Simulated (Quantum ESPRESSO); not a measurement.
# Al L₃-edge XANES of Dy3AlC (Pm-3m), part 2 of 4

Aim: the near-edge shape at the Al L₃ edge of Dy3AlC (Pm-3m), and what the core hole does to it.

Quantum ESPRESSO 7.5; X-ray absorption near-edge structure, plane-wave PAW LDA, one-electron final states by a Lanczos continued fraction.

So far. Step 2 (The field without a hole): The mesh shows no gap, so the system is treated as a metal and the core electron is put at the Fermi level (neutral cell). Step 3 (Spectrum without a core hole, Al atom 4): Main maxima below 24 eV (height): 2.1 eV (1.58), 4.2 eV (2.08), 6.4 eV (1.96), 9.4 eV (1.25), 13.9 eV (0.66) and 17.4 eV (0.65). At an L edge the dipole rule allows s and d final states: the first features are the absorber's empty s states, and d weight takes over some eV higher.

### Step 6. The atom with a core hole

Level of this step: all-electron atom with a core hole and its PAW potential, LDA, scalar-relativistic (Quantum ESPRESSO).

The frozen core must hold the hole, so the absorber gets a data set of its own.

Contents of Al.lda-n-kjpaw-2pch.ld1.in:

```
&input
   title='Al', zed=13., rel=1, iswitch=3, dft='PZ',
   config='1s2 2s2 2p5 3s2 3p2 3d-1'
/
&inputp
   file_pseudopw='Al.lda-n-kjpaw-2pch.UPF', author='',
   lpaw=.true.,
   pseudotype=3,
   lloc=-1,
   rcloc=1.9,
   which_augfun='PSQ',
   rmatch_augfun_nc=.true.,
   nlcc=.true.,
   new_core_ps=.true.,
   rcore=1.8,
   tm=.true.,
   zval=4,
   lgipaw_reconstruction=.true., use_paw_as_gipaw=.true.
/
6
3S  1  0  2.00  0.00  1.70  1.90  0.0
3S  1  0  0.00  6.00  1.70  1.90  0.0
3P  2  1  2.00  0.00  1.70  2.00  0.0
3P  2  1  0.00  3.50  1.70  2.00  0.0
3D  3  2  0.00  0.10  1.70  1.90  0.0
3D  3  2  0.00  0.30  1.70  1.90  0.0
```

Run with:

```console
$ ld1.x < Al.lda-n-kjpaw-2pch.ld1.in > Al.lda-n-kjpaw-2pch.ld1.out
```

Log:

```text
     [... banner and references ...]
PAW data will be used for GIPAW calculation
     --------------------------- All-electron run ----------------------------

     Al
     scalar relativistic calculation

     atomic number is 13.00
     dft =PZ   lsd =0 sic =0 latt =0  beta=0.20 tr2=1.0E-14
     Exchange-correlation= PZ
                           (   1   1   0   0   0   0   0)
     mesh =1135 r(mesh) = 100.48924 a.u. xmin = -7.00 dx = 0.01250
     1 Ry =  13.60569312 eV, c = 137.03599908

     n l     nl                  e(Ry)          e(Ha)          e(eV)
     1 0     1S 1( 2.00)      -112.4672       -56.2336     -1530.1947
     2 0     2S 1( 2.00)        -9.1516        -4.5758      -124.5135
     2 1     2P 1( 5.00)        -6.4308        -3.2154       -87.4949
[...]
final scf error:  2.8E-15 reached in  17 iterations

     Etot =    -478.008150 Ry,    -239.004075 Ha,   -6503.632199 eV

     Ekin =     478.408943 Ry,     239.204472 Ha,    6509.085272 eV
     Encl =   -1134.140170 Ry,    -567.070085 Ha,  -15430.763117 eV
     Eh   =     211.247733 Ry,     105.623867 Ha,    2874.171832 eV
     Exc  =     -33.524656 Ry,     -16.762328 Ha,    -456.126185 eV

     normalization and overlap integrals

     s(1S/1S) =  1.000000  <r> =   0.1206  <r2> =    0.0196  r(max) =   0.0789
     s(1S/2S) = -0.000673
     s(1S/3S) = -0.000196
     s(2S/2S) =  1.000000  <r> =   0.6113  <r2> =    0.4462  r(max) =   0.4892
     s(2S/3S) = -0.000098
     s(2P/2P) =  1.000000  <r> =   0.5750  <r2> =    0.4162  r(max) =   0.4158
     s(2P/3P) = -0.000066
     s(3S/3S) =  1.000000  <r> =   2.2524  <r2> =    5.9151  r(max) =   1.8637
     s(3P/3P) =  1.000000  <r> =   2.8447  <r2> =    9.7170  r(max) =   2.2201

[...]
final scf error:  2.8E-15 reached in  17 iterations

     Etot =    -478.008150 Ry,    -239.004075 Ha,   -6503.632199 eV

     Ekin =     478.408943 Ry,     239.204472 Ha,    6509.085272 eV
     Encl =   -1134.140170 Ry,    -567.070085 Ha,  -15430.763117 eV
     Eh   =     211.247733 Ry,     105.623867 Ha,    2874.171832 eV
     Exc  =     -33.524656 Ry,     -16.762328 Ha,    -456.126185 eV

     normalization and overlap integrals

     s(1S/1S) =  1.000000  <r> =   0.1206  <r2> =    0.0196  r(max) =   0.0789
     s(1S/2S) = -0.000673
     s(1S/3S) = -0.000196
     s(2S/2S) =  1.000000  <r> =   0.6113  <r2> =    0.4462  r(max) =   0.4892
     s(2S/3S) = -0.000098
     s(2P/2P) =  1.000000  <r> =   0.5750  <r2> =    0.4162  r(max) =   0.4158
     s(2P/3P) = -0.000066
     s(3S/3S) =  1.000000  <r> =   2.2524  <r2> =    5.9151  r(max) =   1.8637
     s(3P/3P) =  1.000000  <r> =   2.8447  <r2> =    9.7170  r(max) =   2.2201

     ------------------------ End of All-electron run ------------------------

     ---------------------- Testing the pseudopotential ----------------------

     Al
     scalar relativistic calculation

     atomic number is 13.00   valence charge is  4.00
     dft = SLA  PZ   NOGX NOGC   lsd =0 sic =0 latt =0  beta=0.20 tr2=1.0E-14
     mesh =1135 r(mesh) = 100.48924 xmin = -7.00 dx = 0.01250

     n l     nl             e AE (Ry)        e PS (Ry)    De AE-PS (Ry)
     1 0     3S   1( 2.00)       -0.75520       -0.75521        0.00000
     2 1     3P   1( 2.00)       -0.30799       -0.30799        0.00000

     eps = 8.7E-16  iter =  3

     Etot =    -478.008150 Ry,    -239.004075 Ha,   -6503.632199 eV
     Etotps =   -38.374998 Ry,     -19.187499 Ha,    -522.118445 eV

     Ekin =      10.047449 Ry,       5.023724 Ha,     136.702502 eV
     Encl =     -20.612957 Ry,     -10.306479 Ha,    -280.453569 eV
     Ehrt =       5.715166 Ry,       2.857583 Ha,      77.758794 eV
     Ecxc =     -33.524655 Ry,     -16.762328 Ha,    -456.126171 eV
     (Ecc =      -0.480616 Ry,      -0.240308 Ha,      -6.539108 eV)

     ---------------------- End of pseudopotential test ----------------------
```

It took 0.73 s on 1 MPI rank of AMD EPYC 9R45, shared host; peak memory 0.13 GiB.

### Step 7. Supercell with XCH, Al atom 4

The holes are 6.9 Å apart. The excited electron is kept in the cell, where it fills the lowest empty states and screens the hole.

Contents of scf.in:

```
&control
   calculation='scf', prefix='x', pseudo_dir='../pp', outdir='tmp', tprnfor=.true.
/
&system
   ibrav=0, nat=10, ntyp=4, nbnd=50
   ecutwfc=40, ecutrho=400
   occupations='smearing', smearing='mv', degauss=0.015
/
&electrons
   conv_thr=1.0e-07, electron_maxstep=120
   mixing_beta=0.5
/
ATOMIC_SPECIES
Dy 1.0 Dy.lda-spdn-kjpaw.UPF
Al0 1.0 Al.lda-n-kjpaw-2pch.UPF
Al 1.0 Al.lda-n-kjpaw.UPF
C 1.0 C.lda-n-kjpaw.UPF
CELL_PARAMETERS angstrom
  4.87033250 0.00000000 4.87033250
  0.00000000 4.87033250 4.87033250
  0.00000000 -4.87033250 4.87033250
ATOMIC_POSITIONS crystal
Dy   0.50000000 0.00000000 0.50000000
Dy   0.50000000 0.50000000 0.00000000
Dy   0.50000000 0.00000000 0.00000000
Dy   0.50000000 0.50000000 0.50000000
Dy   0.00000000 0.50000000 0.00000000
Dy   0.00000000 0.00000000 0.50000000
Al0  0.00000000 0.00000000 0.00000000
Al   0.00000000 0.50000000 0.50000000
C    0.50000000 0.25000000 0.75000000
C    0.50000000 0.75000000 0.25000000
K_POINTS automatic
5 5 5 0 0 0
```

Run with:

```console
$ OMP_NUM_THREADS=1 mpirun --oversubscribe --bind-to none -np 4 pw.x -nk 4 -in scf.in > scf.out
```

Log:

```text
     [... banner and references ...]
[banner, memory and clock lines left out]
using ibrav=0 with symmetry is DISCOURAGED, use correct ibrav instead

     G-vector sticks info

     bravais-lattice index     =            0
     lattice parameter (alat)  =      13.0158  a.u.
     unit-cell volume          =    1559.2022 (a.u.)^3
     number of atoms/cell      =           10
     number of atomic types    =            4
     number of electrons       =        81.00
     number of Kohn-Sham states=           50
     kinetic-energy cutoff     =      40.0000  Ry
     charge density cutoff     =     400.0000  Ry
     scf convergence threshold =      1.0E-07
     mixing beta               =       0.5000
     number of iterations used =            8  plain     mixing
     Exchange-correlation= SLA  PZ   NOGX NOGC
                           (   1   1   0   0   0   0   0)

     celldm(1)=  13.015848  celldm(2)=   0.000000  celldm(3)=   0.000000
     celldm(4)=   0.000000  celldm(5)=   0.000000  celldm(6)=   0.000000

     crystal axes: (cart. coord. in units of alat)
               a(1) = (   0.707107   0.000000   0.707107 )
               a(2) = (   0.000000   0.707107   0.707107 )
               a(3) = (   0.000000  -0.707107   0.707107 )

     reciprocal axes: (cart. coord. in units 2 pi/alat)
               b(1) = (  1.414214  0.000000 -0.000000 )
               b(2) = ( -0.707107  0.707107  0.707107 )
               b(3) = ( -0.707107 -0.707107  0.707107 )

     PseudoPot. #1 for Dy:     Pseudo is Projector augmented-wave + core cor, Zval = 11.0

     PseudoPot. #2 for Al:     Pseudo is Projector augmented-wave + core cor, Zval =  4.0

[...]
Davidson diagonalization with overlap
     ethr =  1.34E-09,  avg # of iterations =  5.0

     End of self-consistent calculation

          k = 0.0000 0.0000 0.0000 (  6615 PWs)   bands (ev):

   -37.4255 -37.3686 -37.3686 -37.3686 -37.3407 -37.3407 -13.8232 -13.5573
   -13.5573 -13.5573 -13.5188 -13.5188 -13.5188 -13.2043 -13.2043 -13.2043
   -12.9992 -12.9992 -12.9992 -12.8948 -12.8948 -12.8948 -12.8176 -12.8176
    -0.3376   2.1972   2.8732   4.6610   5.8794   5.8794   5.8794   8.6528
     8.6528   8.6528   8.6706   8.6706   9.2469   9.2469   9.2469   9.3650
     9.3650   9.3650  10.6512  10.6512  10.6512  10.8887  10.8887  10.8887
    11.5915  11.5916

     [... bands of 9 further k-points ...]

     the Fermi energy is     9.7423 ev

!    total energy              =   -3541.34882916 Ry
     total all-electron energy =   -146906.502513 Ry
     estimated scf accuracy    <       0.00000001 Ry
     smearing contrib. (-TS)   =      -0.00165806 Ry
     internal energy E=F+TS    =   -3541.34717110 Ry

     The total energy is F=E-TS. E is the sum of the following terms:
     one-electron contribution =    -111.94452287 Ry
     hartree contribution      =      91.40370484 Ry
     xc contribution           =    -382.20741718 Ry
     ewald contribution        =    -372.85062048 Ry
     one-center paw contrib.   =   -2765.74831541 Ry

     convergence has been achieved in  11 iterations

     Forces acting on atoms (cartesian axes, Ry/au):

     atom    1 type  1   force =    -0.00000000   -0.00000000    0.00000000
     atom    2 type  1   force =    -0.00000000    0.00000000    0.00000000
     atom    3 type  1   force =    -0.00000000   -0.00000000   -0.00000000
[...]
atom    9 type  4   force =     0.00000000   -0.00000000   -0.00000000
     atom   10 type  4   force =    -0.00000000    0.00000000   -0.00000000

     Total force =     0.000000     Total SCF correction =     0.000000

     XML data file, charge density, pseudopotentials, collected wavefunctions
```

The job ended after 22 s (4 MPI ranks; peak memory 0.37 GiB).

Energy with the hole: -1998764.791 eV, cores included.

### Step 8. Spectrum with XCH, Al atom 4

The Lanczos recursion gives the spectrum without computing empty bands; each polarisation needs a run of its own on the full k mesh. xe0 is set between filled and empty states, and states below it are cut, here at the Fermi level, which holds the excited electron. The file of filecore holds the core orbital, taken from the hole-free data set.

Contents of xspectra.in:

```
&input_xspectra
   calculation='xanes_dipole', edge='L3'
   prefix='x', outdir='tmp', xiabs=2, xe0=9.7423
   xonly_plot=.false., x_save_file='xanes.sav'
   xniter=3000, xcheck_conv=20, xerror=0.005
   xcoordcrys=.false., xepsilon(1)=1, xepsilon(2)=0, xepsilon(3)=0
/
&plot
   xnepoint=413, xemin=-10, xemax=45, terminator=.true., cut_occ_states=.true.
   xgamma=0.4
/
&pseudos
   filecore='../Al.wfc'
/
&cut_occ
   cut_desmooth=0.1, cut_stepl=0.05, cut_stepu=0.05, cut_ierror=1e-5
/
6 6 6 0 0 0
```

Run with:

```console
$ OMP_NUM_THREADS=1 mpirun --oversubscribe --bind-to none -np 4 xspectra.x -nk 4 -in xspectra.in > xspectra.out
```

Log:

```text
     [... banner and references ...]
Reading input_file

     calculation: xanes_dipole

     xepsilon  [cartesian coordinates]:   1.000000   0.000000   0.000000

     xonly_plot: FALSE
        => complete calculation: Lanczos + spectrum plot

     filecore (core-wavefunction file): ../Al.wfc

     main plot parameters:
        cut_occ_states: TRUE
        gamma_mode:  constant
        -> using xgamma [eV]:  0.40
        xemin [eV]: -10.00
        xemax [eV]:  45.00
        xnepoint:  413
        xe0 [eV]:   9.742300 (energy zero read in input file)

     WARNING: variable ef_r is obsolete

                      Reading SCF save directory: x.save

     tmp/x.save/

     Exchange-correlation= PZ
                           (   1   1   0   0   0   0   0)

     G-vector sticks info

                           Getting the Fermi energy

     From SCF save directory:
        ehomo [eV]:   10.0769 (highest occupied level)
        elumo [eV]:   10.2085 (lowest occupied level)
        ef    [eV]:   10.0769

     -> ef (in eV) will be written in x_save_file

                           Energy zero of the spectrum

     -> ef will NOT be used as energy zero of the spectrum
       (because xe0 read in input file)

     G-vector sticks info

     bravais-lattice index     =            0
     lattice parameter (alat)  =      13.0158  a.u.
     unit-cell volume          =    1559.2022 (a.u.)^3
     number of atoms/cell      =           10
     number of atomic types    =            4
     number of electrons       =        81.00
     number of Kohn-Sham states=           50
     kinetic-energy cutoff     =      40.0000  Ry
     charge density cutoff     =     400.0000  Ry
     Exchange-correlation= PZ
                           (   1   1   0   0   0   0   0)

     celldm(1)=  13.015848  celldm(2)=   0.000000  celldm(3)=   0.000000
     celldm(4)=   0.000000  celldm(5)=   0.000000  celldm(6)=   0.000000

     crystal axes: (cart. coord. in units of alat)
               a(1) = (   0.707107   0.000000   0.707107 )
               a(2) = (   0.000000   0.707107   0.707107 )
               a(3) = (   0.000000  -0.707107   0.707107 )

     reciprocal axes: (cart. coord. in units 2 pi/alat)
               b(1) = (  1.414214  0.000000 -0.000000 )
               b(2) = ( -0.707107  0.707107  0.707107 )
               b(3) = ( -0.707107 -0.707107  0.707107 )

     PseudoPot. #1 for Dy:     Pseudo is Projector augmented-wave + core cor, Zval = 11.0

     PseudoPot. #2 for Al:     Pseudo is Projector augmented-wave + core cor, Zval =  4.0

     PseudoPot. #3 for Al:     Pseudo is Projector augmented-wave + core cor, Zval =  3.0

     ../pp/C.lda-n-kjpaw.UPF
     Pseudo is Projector augmented-wave + core cor, Zval =  4.0
     Shape of augmentation charge: PSQ
     Using radial grid of 1073 points,  4 beta functions with:
                l(1) =   0
                l(2) =   0
                l(3) =   1
                l(4) =   1
     Q(r) pseudized with 0 coefficients

     atomic species   valence    mass     pseudopotential
     Dy               11.00     1.00000     Dy( 1.00)
     Al0               4.00     1.00000     Al( 1.00)
     Al                3.00     1.00000     Al( 1.00)
     C                 4.00     1.00000     C ( 1.00)

     48 Sym. Ops., with inversion, found

   Cartesian axes

     site n.     atom                  positions (alat units)
         1        Dy     tau(   1) = (   0.3535534  -0.3535534   0.7071068  )
         2        Dy     tau(   2) = (   0.3535534   0.3535534   0.7071068  )
         3        Dy     tau(   3) = (   0.3535534   0.0000000   0.3535534  )
         4        Dy     tau(   4) = (   0.3535534   0.0000000   1.0606602  )
         5        Dy     tau(   5) = (   0.0000000   0.3535534   0.3535534  )
         6        Dy     tau(   6) = (   0.0000000  -0.3535534   0.3535534  )
         7        Al0    tau(   7) = (   0.0000000   0.0000000   0.0000000  )
         8        Al     tau(   8) = (   0.0000000   0.0000000   0.7071068  )
[...]
Number of k-points >= 100: set verbosity='high' to print them.

     Dense  grid:   210823 G-vectors     FFT dimensions: (  90,  90,  90)

     Smooth grid:    53377 G-vectors     FFT dimensions: (  54,  54,  54)

     The potential is recalculated from file :
     tmp/x.save/charge-density

     Starting wfcs are   94 atomic wfcs
     Checking if some PAW data can be deallocated...

               Reading core wavefunction file for the absorbing atom

     ../Al.wfc successfully read

                              Attributing the PAW radii
                     for the absorbing atom [units: Bohr radius]

        PAW proj 1: r_paw(l= 0)= 2.85  (1.5*r_cut)
        PAW proj 2: r_paw(l= 0)= 2.85  (1.5*r_cut)
        PAW proj 3: r_paw(l= 1)= 3.00  (1.5*r_cut)
        PAW proj 4: r_paw(l= 1)= 3.00  (1.5*r_cut)
        PAW proj 5: r_paw(l= 2)= 2.85  (1.5*r_cut)
        PAW proj 6: r_paw(l= 2)= 2.85  (1.5*r_cut)

        NB: The calculation will not necessary use all these r_paw values.
            - For a edge in the electric-dipole approximation,
              only the r_paw(l=1) values are used.
            - For a K edge in the electric-quadrupole approximation,
              only the r_paw(l=2) values are used.

            - For a L2 or L3 edge in the electric-quadrupole approximation,

              all projectors (s, p and d) are used.

     init_gipaw_1: projectors nearly linearly dependent:
     ntyp =  2, l/n1/n2 =  2 2 1  0.99901522
     init_gipaw_1: projectors nearly linearly dependent:
     ntyp =  3, l/n1/n2 =  2 2 1  0.99927789
     init_gipaw_1: projectors nearly linearly dependent:
     ntyp =  4, l/n1/n2 =  1 2 1  0.99384611

                          Starting XANES calculation
                     in the electric dipole approximation
     Method of calculation based on the Lanczos recursion algorithm
        - STEP 1: Construction of a kpoint-dependent Lanczos basis,
          in which the Hamiltonian is tridiagonal (each 'iter'
          corresponds to the calculation of one more Lanczos vector)
        - STEP 2: Calculation of the cross-section as a continued fraction
          averaged over the k-points.

     ... Begin STEP 1 ...

        Radial transition matrix element(s) used in the calculation of the
        initial vector of the Lanczos basis (|tilde{phi}_abs> normalized)
l =  2    Radial matrix element proj. ( 1)=    0.44920250
l =  2    Radial matrix element proj. ( 2)=    0.46446296
l =  0    Radial matrix element proj. ( 1)=    0.27893331
l =  0    Radial matrix element proj. ( 2)=    0.11056151
NB: the    54 k-point are not all listed below because npool=  4

               Lanczos Number                 1  of            4

        |-------------------------------------------------------------
        ! k-point #     1:  ( 0.0000,  0.0000,  0.0000),  0.0093,   1
        |-------------------------------------------------------------
        |   Norm of the initial Lanczos vector: 0.29857352E+00
        |   Estimated error at iter     20:   1.00539386
        |   Estimated error at iter     40:   0.51043031
        |   Estimated error at iter     60:   0.40210300
        |   Estimated error at iter     80:   0.14618147
        |   Estimated error at iter    100:   0.26631352
[...]
!   => CONVERGED at iter    260 with error=  0.00444139
        |-------------------------------------------------------------
        ! k-point #     2:  (-0.1179, -0.1179,  0.1179),  0.0093,   1
        |-------------------------------------------------------------
        |   Norm of the initial Lanczos vector: 0.29857642E+00
[...]
|   Estimated error at iter    440:   0.00659956
        |   Estimated error at iter    460:   0.00863997
        |   Estimated error at iter    480:   0.00725711
        !   => CONVERGED at iter    500 with error=  0.00429931
        |-------------------------------------------------------------
     [... 213 further k-points ...]
        ! k-point #    54:  (-0.5893, -0.3536,  0.8250),  0.0093,   1
        |-------------------------------------------------------------
        |   Norm of the initial Lanczos vector: 0.29857788E+00

     Results of STEP 1 successfully written in x_save_file
     x_save_file name:
     ->  xanes.sav
     x_save_file version:  2

     ... End STEP 1 ...

     ... Begin STEP 2 ...

     The spectrum is calculated using the following parameters:
        xe0 [eV]:    9.7423
        the occupied states are elimintate from the spectrum
        xemin [eV]: -10.00
        xemax [eV]:  45.00
        xnepoint:  413
        constant broadening parameter [eV]:    0.400
        Core level energy [eV]:  -72.50
         (from electron binding energy of neutral atoms in X-ray data booklet)

     Cross-section successfully written in xanes.dat

     ... End STEP 2 ...

                                END JOB XSpectra
```

Run time: 5.1 min. Hardware: 4 MPI ranks; peak memory 0.29 GiB.

The Al L₃ spectrum, Al atom 4, excited-electron core hole (neutral cell) (energy from the energy zero of the input (xe0, at the border of filled and empty states); intensity scaled to a mean of 1 over the first 20 eV; the points at xe0, where the cut of filled states can leave a spike, are interpolated):

```tsv
E (eV)	intensity
-2.0	0.06
-0.5	0.19
1.0	0.95
2.5	1.21
4.0	1.97
5.5	1.78
7.0	1.52
8.5	1.16
10.0	0.92
11.5	0.74
13.0	0.63
14.5	0.56
16.0	0.59
17.5	0.59
19.0	0.48
20.5	0.55
22.0	0.60
23.5	0.49
25.0	0.57
26.5	0.50
28.0	0.47
29.5	0.47
31.0	0.34
```

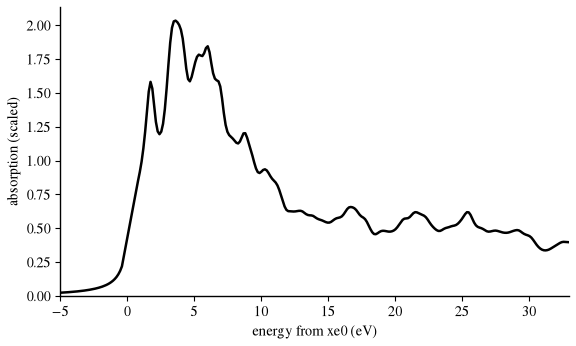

The Al L₃ edge, Al atom 4, excited-electron core hole (neutral cell): main maxima at 1.7, 3.6 and 6.0 eV.

Main maxima below 24 eV (height): 1.7 eV (1.58), 3.6 eV (2.03), 6.0 eV (1.85), 8.8 eV (1.20), 16.7 eV (0.66) and 21.5 eV (0.62). 

The total-energy difference is 72.60 eV. Two terms are added: -0.74 eV, since the hole is spin-paired here and a spin-polarised one costs that much less in the free atom (computed apart); −0.15 eV, a third of the tabulated L₂–L₃ splitting, since the scalar-relativistic hole is their mean. The photon energy is then 71.71 eV. The tabulated edge of the element is 72.5 eV. The functional leaves an error of a few eV in such absolute values.

(Continued in part 3 of 4.)

[Banner, clock and machine lines of the logs are left out without a mark of their own.]

[Logs are printed without paths, hosts, clocks, repeated set-up lines and the standing remarks that a program may print on its own settings, such as how far it seeks lower states.]

[Hosts, paths, dates, database ids (printed as entryN), source tags and the programs' standing remarks are cut or masked in the printed files.]

[Lists of maxima count a maximum above −3 eV only where it reaches 4 % of the highest in the window and stands out from its surroundings by 2 % of it (1.5 % where it reaches 55 %); shoulders and weaker maxima are passed over, and of the rest the first, up to two pre-edge ones and the few strongest are named.]
